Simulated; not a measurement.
# PH₃Se: a spread of methods and bases

Aim: run PH₃Se under a spread of inputs, and see what each costs and gives.

Program: an electronic-structure code, Gaussian basis. Level of theory: the settings change from run to run. These are calculated values, not measurements.

**1. The molecule**

An earlier PBE0-D4 in a triple-zeta def2 set relaxation fixed the geometry.

5 atoms, charge 0, spin multiplicity 1.

Atoms are counted from 1 here; the program's logs count them from 0.

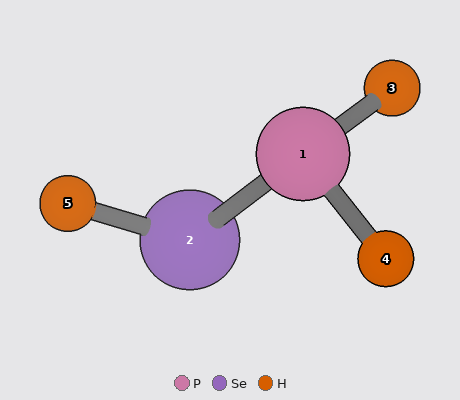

The structure; phosphorus pink, selenium purple, hydrogen orange; atoms are numbered from 1 in the order of the file.

**2. r2SCANh/6-31G**

This run has density fitting with cc-pVTZ-jkfit, D3(BJ) with three-body dispersion.

The input, in.yaml:

```yaml
crystal:
  periodic: [false, false, false]
  atoms:
    - {symbol: P, position_ang: [-0.755343, -0.279283, 0.276993]}
    - {symbol: Se, position_ang: [1.196903, 0.640715, -0.402714]}
    - {symbol: H, position_ang: [-0.187621, -1.390632, 0.952994]}
    - {symbol: H, position_ang: [-1.003654, -1.029635, -0.901863]}
    - {symbol: H, position_ang: [0.799615, 1.985235, 0.033189]}
basis:
  gaussian: {orbitals: 6-31G, fitting: {mean_field: cc-pVTZ-jkfit}}
hamiltonian: {xc: {name: r2SCANh}, dispersion: d3bjatm}
output: {forces: true}
```

Started as:

```bash
$ dft run in.yaml --threads 2 --pin off --events-out ev --progress --plain --max-ram 4352MiB
```

Standard output:

```text
Functional definition: r2SCANh
  name "r2SCANh"
  cite "Bursch, Neugebauer, Ehlert & Grimme, J. Chem. Phys. 156, 134105 (2022) doi:10.1063/5.0086040"
  cite "Furness, Kaplan, Ning, Perdew & Sun, J. Phys. Chem. Lett. 11, 8208 (2020) doi:10.1021/acs.jpclett.0c02405"
  cite "Furness, Kaplan, Ning, Perdew & Sun, J. Phys. Chem. Lett. 11, 9248 (2020) doi:10.1021/acs.jpclett.0c03077"
  parent r2scan
  parameter a = 0.1
  parameter k0 = 0.174
  parameter k1 = 0.065
  parameter a1 = 4.9479
  exchange = (1 - a)*r2scan_x(k0 = k0, k1 = k1, a1 = a1) + a*exact_x
  correlation = r2scan_c
418 factors; integrals over basis functions are off by at most 3.6e-2 eV
mean field evaluation 1: about -74673.7693 eV, gradient 7.0e0 eV
mean field evaluation 2: about -74673.8690 eV, gradient 5.4e0 eV
mean field evaluation 4: about -74673.9652 eV, gradient 3.3e-1 eV
mean field evaluation 8: about -74673.9648 eV, gradient 2.1e-3 eV
mean field -74673.96481553 eV, -2744.2175911395 hartree, gradient 6.2e-5 eV, S^2 0.000000; 0 other end points of the search recorded, 0 dependent functions left out
the calculation of the forces begins
reference -74673.96482239 eV, -2744.2175913914 hartree; 26, 26 occupied and 22, 22 virtual orbitals, 418 factors
Total energy: -74673.99207209 eV, -2744.2185927994 hartree
Atom 0 at    -0.755343    -0.279283     0.276993 Å, force    -1.344529    -0.209424     0.550726 eV/Å
Atom 1 at     1.196903     0.640715    -0.402714 Å, force     1.469074     0.564113    -0.536416 eV/Å
Atom 2 at    -0.187621    -1.390632     0.952994 Å, force     0.099190    -0.417985     0.345151 eV/Å
Atom 3 at    -1.003654    -1.029635    -0.901863 Å, force    -0.236685    -0.269415    -0.418454 eV/Å
Atom 4 at     0.799615     1.985235     0.033189 Å, force     0.012951     0.332711     0.058994 eV/Å
Dipole moment:    -0.080776    -0.111790     0.013690 e Å
```

Run time: 1.2 s. Hardware: 2 threads of Intel Xeon Platinum 8259CL at 2.50GHz, shared host.

Largest force 1.663 eV/Å, dipole 0.67 D.

**3. r2SCAN0/cc-pVDZ**

Options: charge -1, multiplicity 2, atoms shaken by 0.08 Å, a point charge of 0.50 e beside it, D4 dispersion, high accuracy.

The input, in.yaml:

```yaml
crystal:
  periodic: [false, false, false]
  atoms:
    - {symbol: P, position_ang: [-0.605296, -0.311724, 0.291093]}
    - {symbol: Se, position_ang: [1.140404, 0.784370, -0.439719]}
    - {symbol: H, position_ang: [-0.221144, -1.332456, 0.883542]}
    - {symbol: H, position_ang: [-1.155474, -1.048039, -0.867647]}
    - {symbol: H, position_ang: [0.785764, 1.993961, 0.106575]}
basis:
  gaussian: {orbitals: cc-pVDZ, point_charges: [{charge: 0.50, position_ang: [5.498, -0.421, -0.808]}]}
total_charge: -1
magnetization: {spin_polarized: true, initial_magnetization: 1}
hamiltonian: {xc: {name: r2SCAN0}, dispersion: d4}
accuracy: high
```

Same command.

Standard output (excerpt; [...] marks lines left out):

```text
Functional definition: r2SCAN0
  name "r2SCAN0"
  cite "Bursch, Neugebauer, Ehlert & Grimme, J. Chem. Phys. 156, 134105 (2022) doi:10.1063/5.0086040"
  cite "Furness, Kaplan, Ning, Perdew & Sun, J. Phys. Chem. Lett. 11, 8208 (2020) doi:10.1021/acs.jpclett.0c02405"
  cite "Furness, Kaplan, Ning, Perdew & Sun, J. Phys. Chem. Lett. 11, 9248 (2020) doi:10.1021/acs.jpclett.0c03077"
  parent r2scan
[...]
1288 factors; integrals over basis functions are off by at most 4.6e-9 eV
[...]
mean field -74683.95502921 eV, -2744.5847247207 hartree, gradient 4.8e-8 eV, S^2 0.754738; 2 other end points of the search recorded, 0 dependent functions left out
reference -74683.95503033 eV, -2744.5847247616 hartree; 27, 26 occupied and 33, 34 virtual orbitals, 1288 factors
Total energy: -74683.98511257 eV, -2744.5858302636 hartree
```

Run time: 13 s. Hardware: 2 threads of Intel Xeon Platinum 8259CL at 2.50GHz, shared host; peak memory 0.38 GiB.

⟨S²⟩ 0.755.

**4. r2SCAN0/cc-pVDZ**

This run has multiplicity 3, atoms shaken by 0.15 Å, a point charge of -1.00 e beside it, D3(BJ) dispersion, high accuracy.

The input, in.yaml:

```yaml
crystal:
  periodic: [false, false, false]
  atoms:
    - {symbol: P, position_ang: [-0.893089, -0.337261, 0.176008]}
    - {symbol: Se, position_ang: [1.164188, 0.418518, -0.369826]}
    - {symbol: H, position_ang: [-0.375971, -1.394004, 0.901568]}
    - {symbol: H, position_ang: [-0.879881, -0.993008, -0.912442]}
    - {symbol: H, position_ang: [0.854385, 2.101212, 0.243137]}
basis:
  gaussian: {orbitals: cc-pVDZ, point_charges: [{charge: -1.00, position_ang: [5.455, 0.458, 0.591]}]}
magnetization: {spin_polarized: true, initial_magnetization: 2}
hamiltonian: {xc: {name: r2SCAN0}, dispersion: d3bj}
accuracy: high
output: {forces: true}
```

Launched as before.

Standard output (excerpt; [...] marks lines left out):

```text
Warning: the engine holds no damping parameters fitted to this dispersion correction and functional, so the run takes those fitted to r2scan0 beside the three-body term, which d3bj leaves out (hamiltonian.dispersion, under Limitations)
Functional definition: r2SCAN0
  name "r2SCAN0"
  cite "Bursch, Neugebauer, Ehlert & Grimme, J. Chem. Phys. 156, 134105 (2022) doi:10.1063/5.0086040"
  cite "Furness, Kaplan, Ning, Perdew & Sun, J. Phys. Chem. Lett. 11, 8208 (2020) doi:10.1021/acs.jpclett.0c02405"
  cite "Furness, Kaplan, Ning, Perdew & Sun, J. Phys. Chem. Lett. 11, 9248 (2020) doi:10.1021/acs.jpclett.0c03077"
  parent r2scan
[...]
1295 factors; integrals over basis functions are off by at most 4.6e-9 eV
[...]
mean field -74680.86272856 eV, -2744.4710847678 hartree, gradient 8.5e-8 eV, S^2 2.010652; 2 other end points of the search recorded, 0 dependent functions left out
[...]
reference -74680.86272976 eV, -2744.4710848118 hartree; 27, 25 occupied and 33, 35 virtual orbitals, 1295 factors
Total energy: -74680.89384157 eV, -2744.4722281497 hartree
Atom 0 at    -0.893089    -0.337261     0.176008 Å, force    -0.585059     3.483596     3.560235 eV/Å
Atom 1 at     1.164188     0.418518    -0.369826 Å, force     1.100775    -1.436536    -0.740448 eV/Å
Atom 2 at    -0.375971    -1.394004     0.901568 Å, force     0.357388    -0.893474     0.566021 eV/Å
Atom 3 at    -0.879881    -0.993008    -0.912442 Å, force    -0.247117    -2.781290    -4.086411 eV/Å
Atom 4 at     0.854385     2.101212     0.243137 Å, force    -0.538702     1.661819     0.719002 eV/Å
Dipole moment:     0.143698    -0.549719    -0.115029 e Å
```

Run time: 15 s. Hardware: 2 threads of Intel Xeon Platinum 8259CL at 2.50GHz, shared host; peak memory 0.38 GiB.

Largest force 5.015 eV/Å, dipole 2.78 D, ⟨S²⟩ 2.011.

**5. wB97X-V/aug-cc-pVTZ**

Options: charge +1, multiplicity 2, high accuracy.

The input, in.yaml:

```yaml
crystal:
  periodic: [false, false, false]
  atoms:
    - {symbol: P, position_ang: [-0.755343, -0.279283, 0.276993]}
    - {symbol: Se, position_ang: [1.196903, 0.640715, -0.402714]}
    - {symbol: H, position_ang: [-0.187621, -1.390632, 0.952994]}
    - {symbol: H, position_ang: [-1.003654, -1.029635, -0.901863]}
    - {symbol: H, position_ang: [0.799615, 1.985235, 0.033189]}
basis:
  gaussian: {orbitals: aug-cc-pVTZ}
total_charge: 1
magnetization: {spin_polarized: true, initial_magnetization: 1}
hamiltonian: {xc: {name: wB97X-V}}
accuracy: high
```

The command is unchanged.

Standard output (excerpt; [...] marks lines left out):

```text
Functional definition: wB97X-V
  name "wB97X-V"
  cite "Mardirossian & Head-Gordon, Phys. Chem. Chem. Phys. 16, 9904 (2014) doi:10.1039/C3CP54374A"
  cite "Becke, J. Chem. Phys. 107, 8554 (1997) doi:10.1063/1.475007"
  cite "Vydrov & Van Voorhis, J. Chem. Phys. 133, 244103 (2010) doi:10.1063/1.3521275"
[...]
      + integral(e_c_pw_opposite_spin*poly(b97_u_opposite, cos0, cos1)) + vv10(b, c)
2707 factors; integrals over basis functions are off by at most 4.0e-9 eV
547 factors; integrals over basis functions are off by at most 2.6e-9 eV
[...]
mean field -74672.11336470 eV, -2744.1495515763 hartree, gradient 8.0e-8 eV, S^2 0.753913; 2 other end points of the search recorded, 0 dependent functions left out
reference -74672.11336449 eV, -2744.1495515687 hartree; 26, 25 occupied and 152, 153 virtual orbitals, 2707 factors
Total energy: -74672.11336449 eV, -2744.1495515687 hartree
```

Run time: 93 s. Hardware: 2 threads of Intel Xeon Platinum 8259CL at 2.50GHz, shared host; peak memory 1.5 GiB.

⟨S²⟩ 0.754.

**6. B2PLYP/def2-TZVPD**

Options: charge -1, multiplicity 2.

in.yaml: that of step 5 with these lines changed.

```diff
@@ -9,6 +9,6 @@
 basis:
-  gaussian: {orbitals: aug-cc-pVTZ}
-total_charge: 1
+  gaussian: {orbitals: def2-TZVPD}
+total_charge: -1
 magnetization: {spin_polarized: true, initial_magnetization: 1}
-hamiltonian: {xc: {name: wB97X-V}}
-accuracy: high
+hamiltonian: {xc: {name: B2PLYP}}
+output: {forces: true}
```

Same command.

Standard output (excerpt; [...] marks lines left out):

```text
Functional definition: B2PLYP
  name "B2PLYP"
  cite "Grimme, J. Chem. Phys. 124, 034108 (2006) doi:10.1063/1.2148954"
  cite "Becke, Phys. Rev. A 38, 3098 (1988) doi:10.1103/PhysRevA.38.3098"
  cite "Lee, Yang & Parr, Phys. Rev. B 37, 785 (1988) doi:10.1103/PhysRevB.37.785"
[...]
860 factors; integrals over basis functions are off by at most 6.6e-4 eV
[...]
mean field -74669.22012680 eV, -2744.0432270446 hartree, gradient 6.1e-6 eV, S^2 0.754508; 4 other end points of the search recorded, 0 dependent functions left out
14 core orbitals not correlated: weight in the atoms' cores, before any rotation towards them, 1.000 or more for the frozen orbitals, at most 0.000 for the correlated occupied ones
reference -74669.22026181 eV, -2744.0432320062 hartree; 13, 12 occupied and 100, 101 virtual orbitals, 860 factors
second order -14.94873959 eV of doubles, -0.00000000 eV of singles
[...]
Total energy: -74673.25642150 eV, -2744.1915581390 hartree
Atom 0 at    -0.755343    -0.279283     0.276993 Å, force    -2.322039    -1.253878     0.777357 eV/Å
Atom 1 at     1.196903     0.640715    -0.402714 Å, force     2.312611     1.266362    -0.770853 eV/Å
Atom 2 at    -0.187621    -1.390632     0.952994 Å, force    -0.047295     0.042384    -0.013784 eV/Å
Atom 3 at    -1.003654    -1.029635    -0.901863 Å, force    -0.016781     0.028724     0.055792 eV/Å
Atom 4 at     0.799615     1.985235     0.033189 Å, force     0.073504    -0.083591    -0.048513 eV/Å
Dipole moment:    -0.377523    -0.311132     0.105512 e Å
```

It took 17 s on 2 threads of Intel Xeon Platinum 8259CL at 2.50GHz, shared host; peak memory 0.46 GiB.

Largest force 2.751 eV/Å, ⟨S²⟩ 0.755.

**7. wB97/cc-pVDZ**

Options: atoms shaken by 0.08 Å, the search for lower states set to full.

The input, in.yaml:

```yaml
crystal:
  periodic: [false, false, false]
  atoms:
    - {symbol: P, position_ang: [-0.747887, -0.274089, 0.297896]}
    - {symbol: Se, position_ang: [1.279454, 0.644247, -0.468047]}
    - {symbol: H, position_ang: [-0.286885, -1.416069, 1.040652]}
    - {symbol: H, position_ang: [-1.004843, -0.976085, -0.930864]}
    - {symbol: H, position_ang: [0.741201, 1.991654, -0.005828]}
basis:
  gaussian: {orbitals: cc-pVDZ}
hamiltonian: {xc: {name: wB97}}
scf: {lower_state_search: full}
output: {forces: true}
```

The command is unchanged.

Standard output (excerpt; [...] marks lines left out):

```text
Functional definition: wB97
  name "wB97"
  cite "Chai & Head-Gordon, J. Chem. Phys. 128, 084106 (2008) doi:10.1063/1.2834918"
  cite "Becke, J. Chem. Phys. 107, 8554 (1997) doi:10.1063/1.475007"
[...]
  # The coefficients of nought are those of the uniform gas.
[...]
      + integral(e_c_pw_opposite_spin*poly(b97_u_opposite, 1, cos1, cos2, cos3, cos4))
649 factors; integrals over basis functions are off by at most 1.1e-3 eV
229 factors; integrals over basis functions are off by at most 2.3e-5 eV
[...]
mean field -74690.10283775 eV, -2744.8106525171 hartree, gradient 3.5e-5 eV, S^2 0.000000; 0 other end points of the search recorded, 0 dependent functions left out
[...]
reference -74690.10283059 eV, -2744.8106522542 hartree; 26, 26 occupied and 34, 34 virtual orbitals, 649 factors
Total energy: -74690.10283059 eV, -2744.8106522542 hartree
Atom 0 at    -0.747887    -0.274089     0.297896 Å, force     0.764934     0.214704    -0.629679 eV/Å
Atom 1 at     1.279454     0.644247    -0.468047 Å, force    -1.543832     0.587650     0.975117 eV/Å
Atom 2 at    -0.286885    -1.416069     1.040652 Å, force     0.140191     0.168616    -0.307366 eV/Å
Atom 3 at    -1.004843    -0.976085    -0.930864 Å, force    -0.023054    -0.065558     0.380607 eV/Å
Atom 4 at     0.741201     1.991654    -0.005828 Å, force     0.661762    -0.905412    -0.418679 eV/Å
Dipole moment:    -0.091449    -0.095278     0.026665 e Å
```

Wall time 3.3 s (2 threads of Intel Xeon Platinum 8259CL at 2.50GHz, shared host).

Largest force 1.918 eV/Å, dipole 0.65 D.

**8. B3LYP/def2-SVP**

Options: D4 dispersion.

The input, in.yaml:

```yaml
crystal:
  periodic: [false, false, false]
  atoms:
    - {symbol: P, position_ang: [-0.755343, -0.279283, 0.276993]}
    - {symbol: Se, position_ang: [1.196903, 0.640715, -0.402714]}
    - {symbol: H, position_ang: [-0.187621, -1.390632, 0.952994]}
    - {symbol: H, position_ang: [-1.003654, -1.029635, -0.901863]}
    - {symbol: H, position_ang: [0.799615, 1.985235, 0.033189]}
basis:
  gaussian: {orbitals: def2-SVP}
hamiltonian: {xc: {name: B3LYP}, dispersion: d4}
```

Same command.

Standard output (excerpt; [...] marks lines left out):

```text
Functional definition: B3LYP
  name "B3LYP"
  cite "Stephens, Devlin, Chabalowski & Frisch, J. Phys. Chem. 98, 11623 (1994) doi:10.1021/j100096a001"
  cite "Becke, Phys. Rev. A 38, 3098 (1988) doi:10.1103/PhysRevA.38.3098"
  cite "Lee, Yang & Parr, Phys. Rev. B 37, 785 (1988) doi:10.1103/PhysRevB.37.785"
  cite "Vosko, Wilk & Nusair, Can. J. Phys. 58, 1200 (1980) doi:10.1139/p80-159"
[...]
624 factors; integrals over basis functions are off by at most 1.0e-3 eV
[...]
mean field -74677.93862341 eV, -2744.3636258854 hartree, gradient 3.4e-5 eV, S^2 0.000000; 0 other end points of the search recorded, 0 dependent functions left out
reference -74677.93880272 eV, -2744.3636324749 hartree; 26, 26 occupied and 39, 39 virtual orbitals, 624 factors
Total energy: -74678.09043904 eV, -2744.3692050072 hartree
```

Wall time 1 s (2 threads of Intel Xeon Platinum 8259CL at 2.50GHz, shared host).

**9. BHLYP/pcseg-2**

Set apart from the defaults: high accuracy.

in.yaml: that of step 8 with these lines changed.

```diff
@@ -9,3 +9,5 @@
 basis:
-  gaussian: {orbitals: def2-SVP}
-hamiltonian: {xc: {name: B3LYP}, dispersion: d4}
+  gaussian: {orbitals: pcseg-2}
+hamiltonian: {xc: {name: BHLYP}}
+accuracy: high
+output: {forces: true}
```

Launched as before.

Standard output (excerpt; [...] marks lines left out):

```text
Functional definition: BHLYP
  name "BHLYP"
  cite "Becke, J. Chem. Phys. 98, 1372 (1993) doi:10.1063/1.464304"
  cite "Becke, Phys. Rev. A 38, 3098 (1988) doi:10.1103/PhysRevA.38.3098"
  cite "Lee, Yang & Parr, Phys. Rev. B 37, 785 (1988) doi:10.1103/PhysRevB.37.785"
[...]
2004 factors; integrals over basis functions are off by at most 4.3e-9 eV
[...]
mean field -74688.36189318 eV, -2744.7466739846 hartree, gradient 5.7e-8 eV, S^2 0.000000; 0 other end points of the search recorded, 0 dependent functions left out
[...]
reference -74688.36191685 eV, -2744.7466748543 hartree; 26, 26 occupied and 93, 93 virtual orbitals, 2004 factors
Total energy: -74688.36191685 eV, -2744.7466748543 hartree
Atom 0 at    -0.755343    -0.279283     0.276993 Å, force     0.048464    -0.533624    -0.125176 eV/Å
Atom 1 at     1.196903     0.640715    -0.402714 Å, force    -0.011530     0.293589     0.062064 eV/Å
Atom 2 at    -0.187621    -1.390632     0.952994 Å, force    -0.141293     0.245094    -0.090596 eV/Å
Atom 3 at    -1.003654    -1.029635    -0.901863 Å, force     0.001976     0.181700     0.234967 eV/Å
Atom 4 at     0.799615     1.985235     0.033189 Å, force     0.102383    -0.186760    -0.081259 eV/Å
Dipole moment:    -0.101458    -0.069858     0.030985 e Å
```

It took 9.5 s on 2 threads of Intel Xeon Platinum 8259CL at 2.50GHz, shared host; peak memory 0.41 GiB.

Largest force 0.550 eV/Å, dipole 0.61 D.

**10. BLYP/aug-cc-pVTZ**

This run has D3(BJ) with three-body dispersion.

in.yaml: that of step 9 with these lines changed.

```diff
@@ -9,5 +9,3 @@
 basis:
-  gaussian: {orbitals: pcseg-2}
-hamiltonian: {xc: {name: BHLYP}}
-accuracy: high
-output: {forces: true}
+  gaussian: {orbitals: aug-cc-pVTZ}
+hamiltonian: {xc: {name: BLYP}, dispersion: d3bjatm}
```

The command is unchanged.

Standard output:

```text
Functional definition: BLYP
  name "BLYP"
  cite "Becke, Phys. Rev. A 38, 3098 (1988) doi:10.1103/PhysRevA.38.3098"
  cite "Lee, Yang & Parr, Phys. Rev. B 37, 785 (1988) doi:10.1103/PhysRevB.37.785"
  parameter beta = 0.0042
  parameter a = 0.04918
  parameter b = 0.132
  parameter c = 0.2533
  parameter d = 0.349
  exchange = b88_x(beta = beta)
  correlation = lyp_c(a = a, b = b, c = c, d = d)
958 factors; their error is unknown
mean field evaluation 1: about -74688.6199 eV, gradient 2.0e1 eV
mean field evaluation 2: about -74688.5460 eV, gradient 2.0e1 eV
mean field evaluation 4: about -74689.8516 eV, gradient 1.8e0 eV
mean field evaluation 8: about -74689.8588 eV, gradient 2.4e-2 eV
mean field evaluation 16: about -74689.8387 eV, gradient 1.4e-5 eV
mean field -74689.83874756 eV, -2744.8009473817 hartree, gradient 1.4e-5 eV, S^2 0.000000; 0 other end points of the search recorded, 0 dependent functions left out
reference -74689.83909551 eV, -2744.8009601687 hartree; 26, 26 occupied and 152, 152 virtual orbitals, 958 factors
Total energy: -74690.06773335 eV, -2744.8093624543 hartree
```

Wall time 2.5 s (2 threads of Intel Xeon Platinum 8259CL at 2.50GHz, shared host).

**11. The runs in one table**

```csv
level,charge,multiplicity,geometry,functions,energy (eV),time
r2SCANh/6-31G,0,1,relaxed,48,-74673.992,1.2 s
r2SCAN0/cc-pVDZ,-1,2,"shaken, point charge",60,-74683.985,13 s
r2SCAN0/cc-pVDZ,0,3,"shaken, point charge",60,-74680.894,15 s
wB97X-V/aug-cc-pVTZ,1,2,relaxed,178,-74672.113,93 s
B2PLYP/def2-TZVPD,-1,2,relaxed,127,-74673.256,17 s
wB97/cc-pVDZ,0,1,shaken,60,-74690.103,3.3 s
B3LYP/def2-SVP,0,1,relaxed,65,-74678.090,1 s
BHLYP/pcseg-2,0,1,relaxed,119,-74688.362,9.5 s
BLYP/aug-cc-pVTZ,0,1,relaxed,178,-74690.068,2.5 s
```

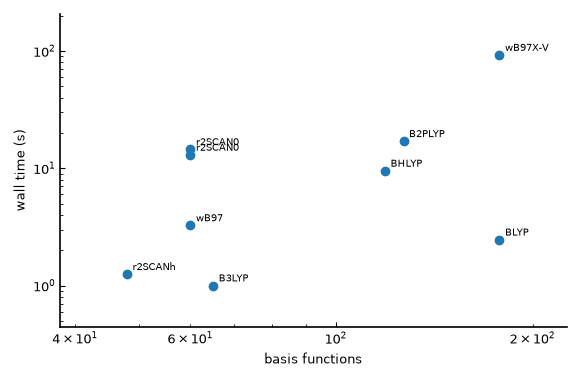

Wall time against the number of basis functions (shared host).

**12. Results**

| quantity | value |
| --- | --- |
| runs | 9 |
| quickest | B3LYP/def2-SVP, 1 s |
| slowest | wB97X-V/aug-cc-pVTZ, 93 s |
| spread of total energies, same state and geometry | 16.1 eV |
| dipole, same state and geometry | 0.61 to 0.67 D |

What this shows: wB97X-V/aug-cc-pVTZ took 93 times as long as B3LYP/def2-SVP. The jobs differ in tasks and options as well as level. The totals spread over 16 eV; they can't be compared across methods or bases. At the PBE0-D4/def2-TZVP geometry and in the same state, runs without warnings or point charges leave forces up to 1.66 eV/Å (r2SCANh/6-31G), against 1.9 eV/Å where the atoms were moved.
